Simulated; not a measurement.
**Single-point calculation of HCl**

The run: single-point calculation of HCl. Method and program: RKS SPW92 (LDA)/def2-TZVPP.

The geometry comes from this level: PBE0-D4/def2-TZVP.

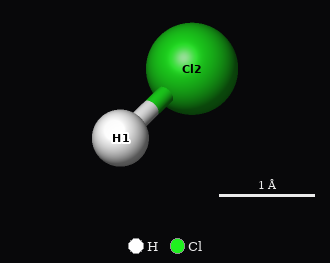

*The input geometry (ball-and-stick view, seen at an oblique angle; atoms are numbered from 1 in the order of the input).*

Bond lengths as drawn: Cl–H 1.28 Å.

## Input
```yaml
crystal:
  periodic: [false, false, false]
  atoms:
    - {symbol: H, position_ang: [0.477177, -1.037527, 1.570079]}
    - {symbol: Cl, position_ang: [1.179007, -1.149878, 2.633109]}
basis:
  gaussian: {orbitals: def2-TZVPP}
hamiltonian: {xc: lda}
```

Machine: 4 CPU threads, shared host.

Command:
```bash
dft run in.yaml --threads 4 --pin off --events-out ev --progress --plain --max-ram 46080MiB --backend cpu
```

## The program's output
```
Functional definition: SPW92
  name "SPW92"
  cite "Dirac, Proc. Camb. Phil. Soc. 26, 376 (1930) doi:10.1017/S0305004100016108"
  cite "Slater, Phys. Rev. 81, 385 (1951) doi:10.1103/PhysRev.81.385"
  cite "Perdew & Wang, Phys. Rev. B 45, 13244 (1992) doi:10.1103/PhysRevB.45.13244"
  exchange = slater_x
  correlation = pw_c
353 factors; their error is unknown
mean field evaluation 1: about -12498.2141 eV, gradient 1.2e1 eV
mean field evaluation 2: about -12498.1690 eV, gradient 1.5e1 eV
mean field evaluation 4: about -12498.5721 eV, gradient 4.8e-1 eV
mean field evaluation 8: about -12498.5638 eV, gradient 6.5e-4 eV
mean field -12498.56384144 eV, -459.3137493421 hartree, gradient 5.6e-5 eV, S^2 0.000000; 0 other end points of the search recorded, 0 dependent functions left out
reference -12498.56386085 eV, -459.3137500554 hartree; 9, 9 occupied and 47, 47 virtual orbitals, 353 factors
Total energy: -12498.56386085 eV, -459.3137500554 hartree
```

## Results in brief

| quantity | value |
| --- | --- |
| outcome | converged |
| total energy | −12498.5639 eV |
| SCF solution under orbital rotations | stable |
| peak memory | 0.66 GiB |

Timing: the run behind this (2 atoms in its input) took 0.1 s of wall time on 4 threads of AMD EPYC 7R13. The machine was shared, and the program was a development build.
